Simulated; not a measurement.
# The vacancy V_H (site 1) in BeH2 (Ibam) at charge 0, part 2 of 2

Wanted: the geometry of V_H (site 1) at charge 0 in BeH2 (Ibam), and the states that it brings. We take a cell of 72 host atoms with 1 H taken out.

Plane-wave PAW DFT, PBEsol; relaxation and single points of a defect supercell.

So far: Set-up; Relaxing the atoms, PBEsol.

## (3) Single point on the relaxed structure

Level of this step: plane-wave PAW DFT, PBEsol; single point of a neutral defect supercell on the structure relaxed with PBEsol.

This run also reports how far each state near the gap is spread, and the spin density at the nuclei.

q0_M1.point/input.yaml reads:

```yaml
crystal:
  checkpoint: "../q0_M1.relax_smeared.run"
  host: checkpoint
basis:
  ecutwfc: 420
  xc_grid: 2
hamiltonian:
  xc: pbesol
kpoints:
  mp_grid: { grid: [1, 1, 1] }
magnetization:
  spin_polarized: true
  initial_magnetization: 1
  spin_locking: { lock_magnetization: hard }
scf:
  occupations: { method: fermi_dirac, width: 0.01 }
  max_iter: 100
output:
  forces: true
  eigenvalues: true
  charged_corrections:
    epsilon: [3.63, 3.74, 3.59]
    static_epsilon: [4.37, 5.16, 5.26]
    defect_position: [0.751455, 0.40254, 0.338096]
  eigenstates: { localisation: true }
  populations: true
  efg: {}
  band_densities: [{ bands: [v1, v1] }, { bands: [c1, c1] }]
  write_density: true
  write_potential: true
  volumetric_format: npy
  elf: true
checkpoint:
  read: "../q0_M1.relax_smeared.run"
  write: "../q0_M1.point.run"
  compress: false
  write_wavefunctions: false
  write_every: 100000
```

Started as:

```console
$ dft run input.yaml --threads 4 --pin off --max-ram 7536MiB --backend cpu --events-out ev --progress --plain --runs-dir out
```

Numbers of over 12 decimals in the logs are rounded to 6 here.

The program printed:

```text
[...]
crystal.checkpoint: the structure is that of <dir>, a `relax` run, at its step 4: its result, under pbesol at a charge of 0 e; 71 atoms read, 0 with a starting moment; crystal.structure_sha256 for this input is
[...]
Crystal: 71 atoms, lattice volume = 527.207 Å³
Basis set: ecut = 420 eV, 10305 PW (Γ), exchange–correlation on 160×120×144 points (8 copies of the dense FFT grid, shifted against one another)
Bands: 119, of which v1, the nominal top of the filled ones, is band 48 counted from 1 (47 counted from 0)
Symmetry: 1 space group operations
[...]
k-points: 1
[...]
Stability of the state it starts from, as read at its close in the collinear treatment: not read negative (Ritz values of 1 − χ₀K, real part plus size of imaginary part, from 1.0 to 1.2, by its mixing steps under no symmetry); [...]
Starting moments: Σ|m| = 1 μB on 71 of 71 sites; this step starts from the density that it was given
[...]
SCF iter   1: F=—  HF=-2903.612969 eV  |F-HF|=—  |Δ(HF+E_count)|=         —  Δρ=2.46e-7 (↑2.46e-7 ↓2.23e-7)  dr2=1.32e-9  dr2_m=5.52e-11  M=1.000 μB ∫|m|=1.072 μB  β_m=0.30  ethr=4.37e-12  ⟨swp⟩=4.5  Hψ=508  notcnv=0
[...]
SCF iter   2: F=-2903.612969 eV  HF=-2903.612969 eV  |F-HF|=8.88e-10  |Δ(HF+E_count)|=  6.15e-10  Δρ=1.84e-7 (↑1.84e-7 ↓1.66e-7)  dr2=7.06e-10  dr2_m=3.17e-11  M=1.000 μB ∫|m|=1.072 μB  ethr=1.39e-12  ⟨swp⟩=5.0  Hψ=599  notcnv=0
SCF 1 converged in 2 iterations: F = -2903.612969 eV  dr2 = 7.06e-10
[...]
SCF converged after 2 iterations
[...]
Magnetization: 1.0000 μB (48.0000 up, 47.0000 down)
Absolute magnetization: 1.0725 μB (∫|ρ↑−ρ↓|, with the PAW one-centre terms)
[...]
Per-site moments (μB) at R_I (Å): [(0.00131787, 0.590612), (0.000307938, 0.590935), (0.000177447, 0.589738), [... 68 left out ...]
Free energy (F): -2903.612969 eV
[...]
Internal energy: -2903.612969 eV  (E = F + TS)
E sigma→0 (E₀):  -2903.612969 eV
Fermi energy:    2.013233 (↑ 2.632696, ↓ 0.850485) eV
[...]
--- Forces (eV/Å), atoms counted from 1 ---
  atom   1  Be     0.00114479    -0.00308183     0.00096065
  atom   2  Be    -0.00213218     0.00086226     0.00168703
  [... 1 atom left out ...]
  atom   4  Be    -0.00089932    -0.00831347    -0.00104036
  [... 7 atoms left out ...]
  atom  12  Be     0.00582497     0.00856907     0.00461078
  [... 19 atoms left out ...]
  atom  32  H     -0.00247060     0.00238275     0.00136695
  [... 6 atoms left out ...]
  atom  39  H      0.00431681     0.00366515     0.00218014
  [... 6 atoms left out ...]
  atom  46  H     -0.00164960    -0.00046588     0.00141941
  [... 1 atom left out ...]
  atom  48  H     -0.00334439     0.00041011    -0.00019674
  [... 3 atoms left out ...]
  atom  52  H     -0.00674258    -0.00251191     0.00147218
  [... 7 atoms left out ...]
  atom  60  H     -0.00607119     0.00030016     0.00269471
  [... 7 atoms left out ...]
  atom  68  H     -0.00082880    -0.00100421    -0.00301132
  [... 1 atom left out ...]
  atom  70  H     -0.00075949     0.00142066    -0.00138751
  [... 1 atom left out ...]
  max |Σ_I F_I| component: 8.04e-6 eV/Å
--- PAW observables at the nuclei: V_zz in 10²¹ V/m², potentials from the cell's mean, atoms counted from 1 ---
  [... 6 lines on atoms farther from the defect left out ...]
  atom   4  Be V_zz =    +0.309540   η = 0.2588   by run symmetry: allowed
            electrostatic potential = -235.974902 V   contact ρ = 235.840808 e/Å³   contact ρ_s (e/Å³): all electrons +0.366790, valence +0.439898
  [... 14 lines on atoms farther from the defect left out ...]
  atom  12  Be V_zz =    +0.344619   η = 0.2813   by run symmetry: allowed
[...]
atom  32  H  V_zz =    +1.123972   η = 0.5803   by run symmetry: allowed
[...]
atom  39  H  V_zz =    +1.136052   η = 0.6106   by run symmetry: allowed
[...]
atom  46  H  V_zz =    +1.270454   η = 0.4600   by run symmetry: allowed
[...]
atom  48  H  V_zz =    +1.263214   η = 0.4732   by run symmetry: allowed
[...]
atom  52  H  V_zz =    +1.353295   η = 0.4258   by run symmetry: allowed
[...]
atom  60  H  V_zz =    +1.090739   η = 0.6477   by run symmetry: allowed
[...]
atom  68  H  V_zz =    +1.232013   η = 0.5185   by run symmetry: allowed
[...]
atom  70  H  V_zz =    +1.179238   η = 0.5266   by run symmetry: allowed
[...]
--- Band table (eV) ---
[...]
--- Löwdin populations: 71 sites ---
  site symbol       q [e]    m [muB]
     0     Be      0.5831     0.0032
     1     Be      0.5803    -0.0003
  [... 1 atom left out ...]
     3     Be      0.7291     0.1963
  [... 7 atoms left out ...]
    11     Be      0.7086     0.1982
  [... 19 atoms left out ...]
    31      H      1.5751    -0.0037
  [... 6 atoms left out ...]
    38      H      1.5794     0.0152
  [... 6 atoms left out ...]
    45      H      1.5900    -0.0001
  [... 1 atom left out ...]
    47      H      1.5934     0.0081
  [... 3 atoms left out ...]
    51      H      1.5941     0.0051
  [... 7 atoms left out ...]
    59      H      1.5862     0.0504
  [... 7 atoms left out ...]
    67      H      1.5878     0.0125
  [... 1 atom left out ...]
    69      H      1.5840     0.0010
  [... 1 atom left out ...]
  spilling = 0.066883 (of n_electrons = 95.000000)
--- Band densities, each state counted as filled ---
  window                                       electrons  max residual (eV)  cut levels
  bands: [v1, v1]                    1.000000 + 1.000000             2.3e-5           0
  bands: [c1, c1]                    1.000000 + 1.000000             4.8e-6           0
```

Elapsed: 3.7 s, on 4 threads of AMD EPYC 9R45, shared host; peak memory 0.95 GiB.

States next to the filling edge at the first k-point, on the run's own zero (eigenstates.tsv). The participation number counts the atoms that a state is spread over, of 71; bands count from 0.

| spin | band | energy (eV) | occupation | participation | largest share on | share |
| --- | --- | --- | --- | --- | --- | --- |
| down | 41 | -1.614 | 1.00 | 24.6 | H48 | 0.10 |
| down | 42 | -1.601 | 1.00 | 36.5 | H66 | 0.06 |
| down | 43 | -1.500 | 1.00 | 23.0 | H34 | 0.08 |
| down | 44 | -1.459 | 1.00 | 31.4 | H67 | 0.05 |
| down | 45 | -1.413 | 1.00 | 33.2 | H53 | 0.05 |
| down | 46 | -1.055 | 1.00 | 59.6 | H70 | 0.03 |
| down | 47 | 2.756 | 0.00 | 8.6 | Be12 | 0.23 |
| down | 48 | 4.030 | 0.00 | 63.6 | H49 | 0.02 |
| down | 49 | 4.453 | 0.00 | 61.9 | H32 | 0.03 |
| down | 50 | 4.787 | 0.00 | 56.9 | H56 | 0.03 |
| down | 51 | 5.014 | 0.00 | 61.7 | H62 | 0.03 |
| up | 42 | -1.618 | 1.00 | 35.8 | H66 | 0.06 |
| up | 43 | -1.507 | 1.00 | 21.9 | H34 | 0.08 |
| up | 44 | -1.472 | 1.00 | 30.5 | H67 | 0.06 |
| up | 45 | -1.431 | 1.00 | 33.4 | H45 | 0.05 |
| up | 46 | -1.074 | 1.00 | 58.3 | H70 | 0.03 |
| up | 47 | 1.271 | 1.00 | 6.3 | Be12 | 0.27 |
| up | 48 | 3.995 | 0.00 | 63.8 | H46 | 0.02 |
| up | 49 | 4.407 | 0.00 | 64.8 | H32 | 0.02 |
| up | 50 | 4.758 | 0.00 | 57.5 | H51 | 0.03 |
| up | 51 | 4.963 | 0.00 | 65.2 | Be12 | 0.03 |
| up | 52 | 5.069 | 0.00 | 56.7 | H55 | 0.03 |

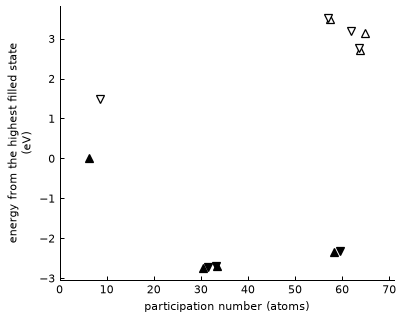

States next to the filling edge at the first k-point: energy against spread. Filled marks are occupied, open marks empty; triangles up and down are the spins.

Under PBEsol at the zone centre alone, the highest filled state is spin up, spread over 6 of 71 atoms, and the lowest empty one, 1.49 eV above it, is spin down, spread over 9 of 71 atoms.

Valence electrons by atom (Löwdin), nearest atoms first, with the excess over far atoms of the same element, which can also hold differences between inequivalent host sites (the log counts sites from 0):

| atom | distance from the centre (Å) | electrons | excess |
| --- | --- | --- | --- |
| Be12 | 1.44 | 0.709 | 0.136 |
| Be4 | 1.49 | 0.729 | 0.156 |
| H32 | 2.09 | 1.575 | -0.013 |
| H52 | 2.12 | 1.594 | 0.006 |
| H68 | 2.33 | 1.588 | 0.000 |
| H39 | 2.34 | 1.579 | -0.008 |
| H48 | 2.40 | 1.593 | 0.006 |
| H46 | 2.47 | 1.590 | 0.002 |

The largest moments in the atoms' spheres: Be4 0.04, Be12 0.04, H60 0.01, H43 0.00, Be17 0.00, H35 0.00 μB.

Contact couplings A = (2/3) μ0 ge μB gN μN ρs / (2S h), for each element's most abundant magnetic isotope:

| atom | isotope | distance from the centre (Å) | contact spin density (e/Å³) | A (MHz) |
| --- | --- | --- | --- | --- |
| H60 | 1H | 2.59 | 0.0616 | 40.8 |
| Be12 | 9Be | 1.44 | 0.420 | -39.1 |
| Be4 | 9Be | 1.49 | 0.367 | -34.1 |
| H43 | 1H | 4.26 | 0.0230 | 15.3 |
| H32 | 1H | 2.09 | -0.0225 | -14.9 |
| H52 | 1H | 2.12 | -0.0168 | -11.1 |
| H35 | 1H | 3.35 | 0.0164 | 10.8 |
| H66 | 1H | 4.24 | 0.0146 | 9.7 |
| H70 | 1H | 2.53 | 0.0145 | 9.6 |
| H64 | 1H | 4.17 | 0.0133 | 8.8 |

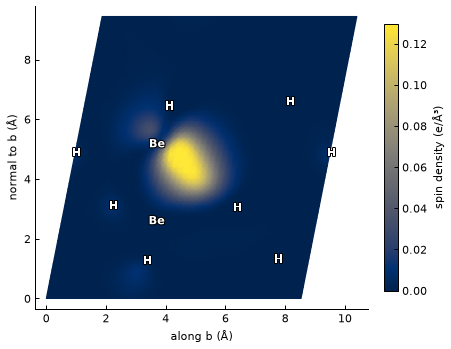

Spin density in the bc plane at fractional x = 0.751, through the centre, with atoms of Be and H within 0.45 Å of it.

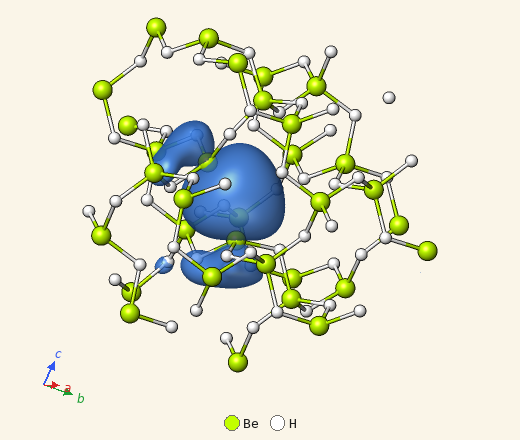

Surface of spin density = 0.01 e/Å³, which holds about 70 % of the integral of its size. Atoms within 5.5 Å of the centre are drawn. Bonds to atoms that aren't drawn are left out.

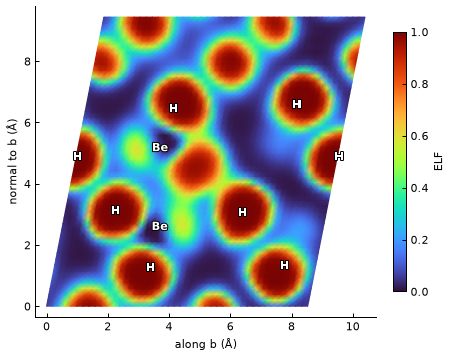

ELF in the bc plane at fractional x = 0.751, through the centre, with atoms of Be and H within 0.45 Å of it. It is the smooth field of the valence electrons, not physical close to the nuclei.

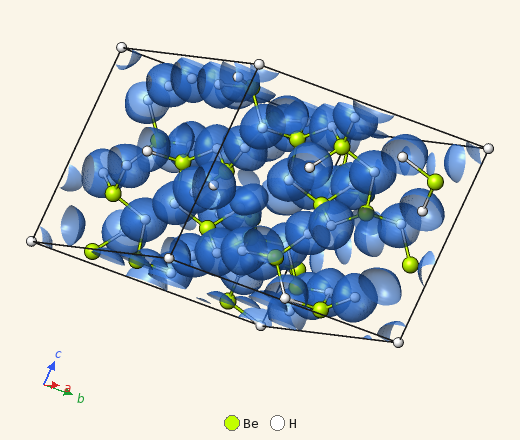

Surface of ELF = 0.85. Bonds to atoms that aren't drawn are left out.

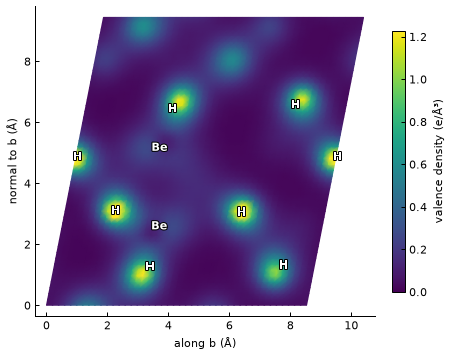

Valence density in the bc plane at fractional x = 0.751, through the centre, with atoms of Be and H within 0.45 Å of it. It is the smooth field of the valence electrons, not physical close to the nuclei.

From the caveats of place-levels on the PBEsol run of this state at the zone centre alone, each cut to its opening words:

- charge 0 (1 μB): its only k-point is the zone centre, where a defect's energies can be off by tenths of an eV or more
- charge 0 (1 μB): its displacements don't fall off away from the defect: farther atoms stand 0.02 Å off the host's places

## (4) Outcome

```yaml
charge: 0
total_moment: 1.00 μB, locked in the input
energy_gained_in_the_first_finished_relaxation_of_this_state_as_set_up: 0.31 eV, from the randomly displaced start
largest_displacement_from_the_ideal_sites: 0.27 Å
atoms_nearest_to_the_centre: Be 1.44, Be 1.49, H 2.09, H 2.12, H 2.33, H 2.34, H 2.40 Å
highest_filled_state_at_the_first_k_point: spin up, spread over 6 of 71 atoms
lowest_empty_state_at_the_first_k_point: 1.49 eV above it, spin down, spread over 9 of 71 atoms
largest_contact_hyperfine_coupling: 41 MHz (1H, H60)
```

At charge 0 the cell relaxes by 0.31 eV from its start (a figure that depends in part on that start) in its first finished relaxation; after the last one (PBEsol) atoms stand up to 0.27 Å from the ideal sites; at the first k-point the highest filled state is spread over 6 of 71 atoms and the lowest empty one lies 1.49 eV above it. place-levels (PBEsol) holds charge 0 at 1 μB. The energy fell by 0.312 eV from the randomly displaced start; against the sites as typed, H52 ends farthest off, by 0.27 Å, once the mean shift is taken out. Limits: sampling at the zone centre alone can move energies of charged and open-shell states by tenths of an eV or more in cells of this size; the images are only 8.0 Å apart; PBEsol makes the gap too small and tends to spread out bound carriers.

[Logs are printed without paths, hosts, clocks, repeated set-up lines and the standing remarks that a program may print on its own settings, such as how far it seeks lower states.]

[Hosts, paths, dates, database ids (printed as entryN), source tags and the programs' standing remarks are cut or masked in the printed files.]

[A defect's name tells the site on which it was built; relaxed atoms can leave that site.]

[For some hosts the program warned that the k-mesh of the response run may be too coarse for force constants and the static dielectric constant; such warnings are not shown here.]
